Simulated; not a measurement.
# B_i (6-fold void) in BP (F-43m), charge +3, part 2 of 2

One charge state (+3) of a self-interstitial in BP (F-43m), run in a cell of 54 host atoms with 1 B put in.

Plane-wave PAW DFT, r2SCAN; relaxation and single points of a defect supercell at fixed charge in a uniform background.

So far: Set-up; Relaxation, r2SCAN.

## 2. Relaxation, r2SCAN (continued)

Level of this step: plane-wave PAW DFT, r2SCAN; relaxation of all atoms of a defect supercell at fixed charge in a uniform background; PAW set soft_1.

Step by step:

| step | energy less that of the first step (eV) | largest force component (eV/Å) |
| --- | --- | --- |
| 1 | 0.0000 | 3.9602 |
| 2 | -2.1237 | 1.7868 |
| 3 | -2.6636 | 0.3119 |
| 4 | -2.6567 | 0.2407 |
| 5 | -2.6751 | 0.0565 |
| 6 | -2.6770 | 0.0173 |

Relaxation step 4 was tried and not accepted.

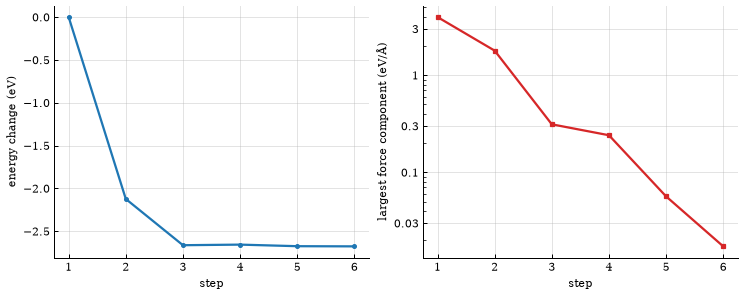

Energy and largest force along the relaxation.

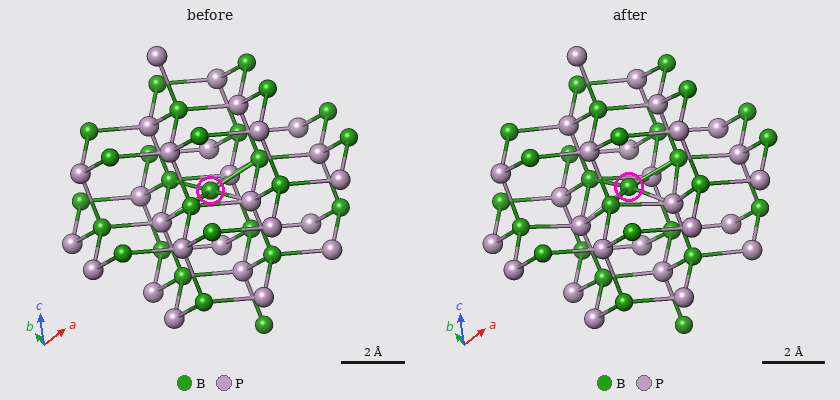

Before and after: the atoms that start within 5 Å of the centre. B55, which moves most, is ringed if it is among them.

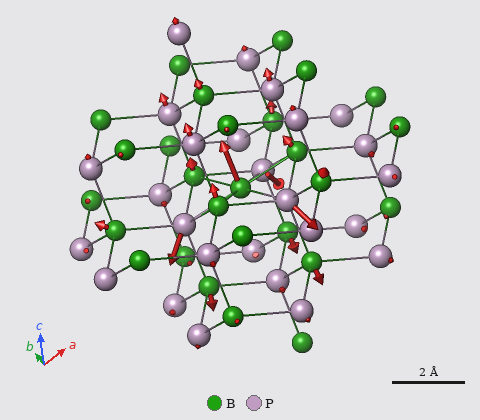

Displacements in the relaxation from the typed sites near the centre, exaggerated, the mean shift taken out; the longest in the cell stands for 0.15 Å.

The atoms that moved most (Å, from the sites as typed, ahead of the random displacement, the mean shift of all atoms taken out):

| atom | dx | dy | dz | length |
| --- | --- | --- | --- | --- |
| B55 | 0.084 | 0.083 | -0.084 | 0.145 |
| P38 | -0.020 | -0.019 | 0.109 | 0.113 |
| P20 | -0.017 | -0.106 | 0.023 | 0.110 |
| P50 | -0.105 | -0.017 | 0.024 | 0.109 |
| B7 | -0.030 | -0.030 | 0.036 | 0.056 |
| B43 | -0.029 | -0.040 | 0.025 | 0.056 |
| B1 | -0.040 | -0.029 | 0.025 | 0.055 |
| B27 | 0.033 | -0.008 | -0.036 | 0.049 |

The largest force component ends at 0.0173 eV/Å, within the tolerance of 0.02 eV/Å. The energy fell by 2.68 eV, counted from the randomly displaced start.

Neighbours of B55 at the end:

| atom | distance (Å) |
| --- | --- |
| B45 | 1.850 |
| B3 | 1.851 |
| B39 | 1.852 |
| P20 | 2.000 |
| P50 | 2.001 |
| P38 | 2.005 |
| B41 | 2.837 |
| P34 | 2.869 |
| P22 | 2.871 |
| P52 | 2.872 |

## 3. Single point

This run also reports how far each state near the gap is spread, and the spin density at the nuclei.

The input, qp3_M2.point/input.yaml:

```yaml
crystal:
  checkpoint: "../qp3_M2.relax.run"
  host: checkpoint
total_charge: 3
basis:
  ecutwfc: 500
  xc_grid: 2
hamiltonian:
  xc: r2scan
  pseudopotentials: { kind: paw, paw: { folder: soft_1 } }
kpoints:
  mp_grid: { grid: [2, 2, 2], shift: [0.5, 0.5, 0.5] }
magnetization:
  spin_polarized: true
  initial_magnetization: 2
  spin_locking: { lock_magnetization: hard }
scf:
  occupations: { method: fixed }
  max_iter: 80
output:
  forces: true
  eigenvalues: true
  charged_corrections:
    epsilon: 9.31
    static_epsilon: 9.42
    defect_position: [0.791667, 0.125, 0.291667]
  eigenstates: { localisation: true }
  populations: true
  efg: {}
checkpoint:
  read: "../qp3_M2.relax.run"
  write: "../qp3_M2.point.run"
  compress: false
  write_wavefunctions: false
  write_every: 100000
```

Started as:

```bash
dft run input.yaml --threads 4 --pin off --max-ram 7536MiB --backend cpu --events-out ev --progress --plain --runs-dir out
```

Numbers of over 12 decimals in the logs are rounded to 6 here.

The log of the run:

```text
[...]
crystal.checkpoint: the structure is that of <dir>, a `relax` run, at its step 6: its result, under r2scan at a charge of 3 e; 55 atoms read, 0 with a starting moment; crystal.structure_sha256 for this input is
[...]
Crystal: 55 atoms, lattice volume = 630.129 Å³
Basis set: ecut = 500 eV, 16049 PW (Γ), exchange–correlation on 144×144×144 points (8 copies of the dense FFT grid, shifted against one another)
Bands: 164, of which v1, the nominal top of the filled ones, is band 108 counted from 1 (107 counted from 0)
Symmetry: 1 space group operations
[...]
k-points: 4 of 8 (time reversal used)
[...]
Stability of the state it starts from, as read at its close in the collinear treatment: not read, because the mixer in use, unlike msr1, does not test its closes by its own steps (another_mixer); its run was given moments
Starting moments: Σ|m| = 2 μB on 55 of 55 sites; this step starts from the density that it was given
[...]
SCF iter   1: F=—  HF=-24929.720244 eV  |F-HF|=—  |Δ(HF+E_count)|=         —  Δρ=3.04e-7 (↑3.01e-7 ↓3.04e-7)  dr2=1.71e-9  dr2_τ=6.45e-12  dr2_m=3.13e-11  M=2.000 μB ∫|m|=2.107 μB  β_m=1.20  ethr=2.51e-12  ⟨swp⟩=4.2  Hψ=3069  notcnv=0
[...]
SCF iter   2: F=-24929.720244 eV  HF=-24929.720244 eV  |F-HF|=6.48e-10  |Δ(HF+E_count)|=  6.40e-10  Δρ=2.31e-7 (↑2.31e-7 ↓2.27e-7)  dr2=1.01e-9  dr2_τ=3.53e-12  dr2_m=5.55e-12  M=2.000 μB ∫|m|=2.107 μB  ethr=1.00e-12  ⟨swp⟩=2.5  Hψ=2041  notcnv=0
SCF 1 converged in 2 iterations: F = -24929.720244 eV  dr2 = 1.01e-9
[...]
this state was not tested for a lower state beside it, because the mixer in use, unlike msr1, does not test its closes by its own steps (another_mixer; see scf.mixing.algorithm and scf.lower_state_search)
SCF converged after 2 iterations
Magnetization: 2.0000 μB (109.0000 up, 107.0000 down)
Absolute magnetization: 2.1096 μB (∫|ρ↑−ρ↓|, with the PAW one-centre terms)
[...]
Per-site moments (μB) at R_I (Å): [(0.023170, 0.798405), (0.00738692, 0.808444), (0.010021, 0.763736), [... 52 left out ...]
Free energy (F): -24929.720244 eV
[...]
Internal energy: -24929.720244 eV  (E = F + TS)
E sigma→0 (E₀):  -24929.720244 eV
Fermi energy:    9.161461 (↑ 9.243224, ↓ 9.079697) eV
[...]
--- Forces (eV/Å), atoms counted from 1 ---
  atom   1  B     -0.00367851     0.00410588     0.00083372
  atom   2  P      0.00541426    -0.00092084     0.00259186
  atom   3  B      0.00954963    -0.00455090    -0.00431536
  [... 16 atoms left out ...]
  atom  20  P      0.00508398    -0.01726154    -0.01031067
  [... 13 atoms left out ...]
  atom  34  P      0.00304900    -0.00174010     0.00297077
  [... 3 atoms left out ...]
  atom  38  P      0.01167646     0.00112547     0.00851862
  atom  39  B     -0.00872896     0.00603375     0.00299035
  [... 2 atoms left out ...]
  atom  42  P     -0.00076171    -0.00316398     0.00159226
  [... 2 atoms left out ...]
  atom  45  B     -0.00906786     0.00576690     0.00068925
  [... 4 atoms left out ...]
  atom  50  P     -0.00628096    -0.00801182    -0.01117207
  [... 1 atom left out ...]
  atom  52  P      0.00629282    -0.00149366    -0.00252052
  [... 2 atoms left out ...]
  atom  55  B      0.00052558     0.01168484     0.00398727
  max |Σ_I F_I| component: 1.75e-3 eV/Å
--- PAW observables at the nuclei: V_zz in 10²¹ V/m², potentials from the cell's mean, atoms counted from 1 ---
  [... 4 lines on atoms farther from the defect left out ...]
  atom   3  B  V_zz =    -0.697863   η = 0.2580   by run symmetry: allowed
            electrostatic potential = -324.924263 V   contact ρ = 485.028889 e/Å³   contact ρ_s (e/Å³): all electrons -0.036266, valence -0.021475
  [... 32 lines on atoms farther from the defect left out ...]
  atom  20  P  V_zz =    -6.143558   η = 0.3182   by run symmetry: allowed
[...]
atom  34  P  V_zz =    +1.987524   η = 0.0677   by run symmetry: allowed
[...]
atom  38  P  V_zz =    -6.376198   η = 0.2816   by run symmetry: allowed
[...]
atom  39  B  V_zz =    -0.733917   η = 0.3036   by run symmetry: allowed
[...]
atom  42  P  V_zz =    -0.882556   η = 0.7708   by run symmetry: allowed
[...]
atom  45  B  V_zz =    -0.702857   η = 0.2702   by run symmetry: allowed
[...]
atom  50  P  V_zz =    -6.159966   η = 0.3238   by run symmetry: allowed
[...]
atom  52  P  V_zz =    +2.001837   η = 0.6463   by run symmetry: allowed
[...]
atom  55  B  V_zz =    -1.298281   η = 0.0489   by run symmetry: allowed
[...]
--- Charged-cell corrections in eV (Makov–Payne, q = +3.000 e, ε = 9.310 of the electrons, 9.420 with the ions) ---
[...]
E_corr1          = +2.344829  (monopole, q²α_M/2εL)
  F Makov-Payne    = n/a  (the rows are of the electrons' constant alone; dft place-levels tells what screens the charge)
[...]
--- Band table (eV; the first three rows and the last of 8) ---
[...]
[... further k-points left out ...]
--- Löwdin populations: 55 sites ---
  site symbol       q [e]    m [muB]
     0      B      3.6141     0.0382
     1      P      4.2496     0.0112
     2      B      3.4840     0.0182
  [... 16 atoms left out ...]
    19      P      4.1172     0.0117
  [... 13 atoms left out ...]
    33      P      4.2410     0.0460
  [... 3 atoms left out ...]
    37      P      4.1209     0.0063
    38      B      3.4834     0.0144
  [... 2 atoms left out ...]
    41      P      4.2446     0.0177
  [... 2 atoms left out ...]
    44      B      3.4831     0.0180
  [... 4 atoms left out ...]
    49      P      4.1174     0.0116
  [... 1 atom left out ...]
    51      P      4.2397     0.0475
  [... 2 atoms left out ...]
    54      B      3.1168     0.6356
  spilling = 0.008566 (of n_electrons = 216.000000)
```

Wall time 54 s (4 threads of Intel Xeon Platinum 8259CL at 2.50GHz (Skylake/Cascade Lake), shared host); peak memory 3 GiB.

From eigenstates.tsv, first k-point; energies on the run's zero. The participation number counts the atoms that a state is spread over, of 55; bands count from 0.

| spin | band | energy (eV) | occupation | participation | largest share on | share |
| --- | --- | --- | --- | --- | --- | --- |
| down | 101 | 7.846 | 1.00 | 45.9 | B19 | 0.03 |
| down | 102 | 7.896 | 1.00 | 47.8 | P34 | 0.03 |
| down | 103 | 8.142 | 1.00 | 53.1 | P10 | 0.03 |
| down | 104 | 8.219 | 1.00 | 50.7 | B13 | 0.03 |
| down | 105 | 8.296 | 1.00 | 51.8 | B31 | 0.03 |
| down | 106 | 9.080 | 1.00 | 52.4 | B35 | 0.03 |
| down | 107 | 9.212 | 0.00 | 52.0 | B35 | 0.03 |
| down | 108 | 9.863 | 0.00 | 10.3 | B55 | 0.29 |
| down | 109 | 10.339 | 0.00 | 18.2 | B55 | 0.16 |
| down | 110 | 10.898 | 0.00 | 32.3 | P50 | 0.07 |
| down | 111 | 10.945 | 0.00 | 38.6 | P38 | 0.08 |
| up | 103 | 8.033 | 1.00 | 50.0 | B55 | 0.04 |
| up | 104 | 8.132 | 1.00 | 50.9 | B35 | 0.03 |
| up | 105 | 8.267 | 1.00 | 52.3 | B31 | 0.03 |
| up | 106 | 8.533 | 1.00 | 11.7 | B55 | 0.27 |
| up | 107 | 9.097 | 1.00 | 51.9 | B55 | 0.03 |
| up | 108 | 9.117 | 1.00 | 52.3 | B35 | 0.03 |
| up | 109 | 9.935 | 0.00 | 16.3 | B55 | 0.17 |
| up | 110 | 10.842 | 0.00 | 30.4 | P50 | 0.08 |
| up | 111 | 10.895 | 0.00 | 37.9 | P38 | 0.09 |
| up | 112 | 11.321 | 0.00 | 50.4 | P14 | 0.03 |
| up | 113 | 11.428 | 0.00 | 47.7 | P20 | 0.04 |

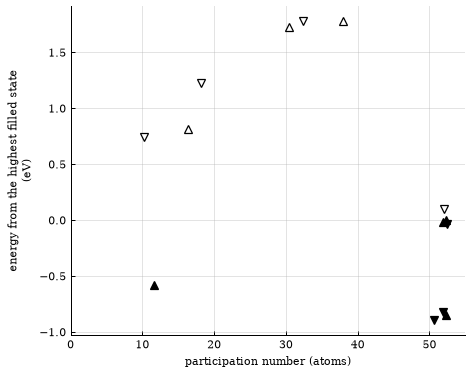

States next to the filling edge at the first k-point: energy against spread. Filled marks are occupied, open marks empty; triangles up and down are the spins.

Under r2SCAN at the first k-point of a 2×2×2 shifted mesh, the highest filled state is spin up, spread over 52 of 55 atoms, and the lowest empty one, 0.10 eV above it, is spin down, spread over 52 of 55 atoms.

Valence electrons by atom (Löwdin), nearest atoms first, with the excess over far atoms of the same element, which can also hold differences between inequivalent host sites (the log counts sites from 0):

| atom | distance from the centre (Å) | electrons | excess |
| --- | --- | --- | --- |
| B55 | 0.15 | 3.117 | -0.478 |
| B3 | 1.87 | 3.484 | -0.111 |
| B45 | 1.88 | 3.483 | -0.112 |
| B39 | 1.88 | 3.483 | -0.112 |
| P50 | 1.96 | 4.117 | -0.129 |
| P38 | 1.97 | 4.121 | -0.125 |
| P20 | 1.97 | 4.117 | -0.129 |
| P42 | 2.97 | 4.245 | -0.002 |

The largest moments in the atoms' spheres: B55 0.28, P22 0.03, P52 0.03, P34 0.02, B43 0.02, B1 0.02 μB.

Contact couplings A = (2/3) μ0 ge μB gN μN ρs / (2S h), for each element's most abundant magnetic isotope:

| atom | isotope | distance from the centre (Å) | contact spin density (e/Å³) | A (MHz) |
| --- | --- | --- | --- | --- |
| B55 | 11B | 0.15 | 0.708 | 75.2 |
| P22 | 31P | 2.99 | 0.429 | 57.6 |
| P34 | 31P | 2.98 | 0.427 | 57.3 |
| P52 | 31P | 2.98 | 0.427 | 57.3 |
| P42 | 31P | 2.97 | 0.361 | 48.5 |
| P26 | 31P | 3.73 | 0.124 | 16.7 |
| P14 | 31P | 3.72 | 0.123 | 16.5 |
| P32 | 31P | 3.72 | 0.117 | 15.7 |
| B41 | 11B | 2.98 | 0.141 | 14.9 |
| P4 | 31P | 4.37 | 0.0968 | 13.0 |

From the caveats of place-levels on the r2SCAN run of this state at a 2×2×2 shifted mesh, each cut to its opening words:

- charge +3 (2 μB): it parts from the run at its places by a charge that spreads by about 2 Å along one vector (1.4 Å or more is wide), by its potential at epsilon 9.31, taken for [...]
- charge +3 (2 μB): its alignment with the host at atomic sites is doubtful: the mean over the far sites moves by -0.0757 eV from their farther parts to their nearer, more than [...]
- charge +3 (2 μB): the far atoms show a dipole or second moment of the defect's charge, for which the correction takes or leaves out 0.078 eV: further moments aren't read, and [...]
- charge +3 (2 μB): its moments are held at its close (magnetization.spin_locking), by a field of 0.177 eV a Bohr magneton, and its energy and levels are of the state that this [...]
- charge +3 (2 μB): filled levels lie above empty ones at the fixed electron count
- charge +3 (2 μB): flagged: stability check not made

## 4. Results

* charge: +3
* total moment: 2.00 μB, locked in the input
* energy over the lowest state of this charge, uncorrected: 0.38 eV
* energy gained in the first finished relaxation of this state as set up: 2.68 eV, from the start as set up
* largest displacement from the places given at the start: 0.15 Å
* neighbours of B55: B 1.85, B 1.85, B 1.85, P 2.00, P 2.00, P 2.00 Å
* highest filled state at the first k-point: spin up, spread over 52 of 55 atoms
* lowest empty state at the first k-point: 0.10 eV above it, spin down, spread over 52 of 55 atoms

In words: At charge +3 the cell relaxes by 2.68 eV from its start (a figure that depends in part on that start) in its first finished relaxation; after the last one (r2SCAN) atoms stand up to 0.15 Å from the places given at the start; at the first k-point the highest filled state is spread over 52 of 55 atoms and the lowest empty one lies 0.10 eV above it. place-levels (r2SCAN) holds charge +3 at 0 μB (lowest) and 2 μB (0.15 eV over the lowest), and puts (+3/+2) at 0.00 eV (with band filling) (no change of the lowest state) above the valence top, with a gap of 1.41 eV. Another run of this charge, with another spin or start, lies 0.38 eV lower under r2SCAN at a 2×2×2 shifted mesh, so this is not the ground state. The energy fell by 2.677 eV from the randomly displaced start; against the sites as typed, B55 ends farthest off, by 0.15 Å, once the mean shift is taken out. Under r2SCAN the spin or a carrier reads as spread out; as far as it is, those hyperfine couplings shrink as the cell grows and aren't those of a centre alone. Limits: r2SCAN makes the gap too small and tends to spread out bound carriers.

[Logs are printed without paths, hosts, clocks, repeated set-up lines and the standing remarks that a program may print on its own settings, such as how far it seeks lower states.]

[Hosts, paths, dates, database ids (printed as entryN), source tags and the programs' standing remarks are cut or masked in the printed files.]

[A defect's name tells the site on which it was built; relaxed atoms can leave that site.]

[For some hosts the program warned that the k-mesh of the response run may be too coarse for force constants and the static dielectric constant; such warnings are not shown here.]
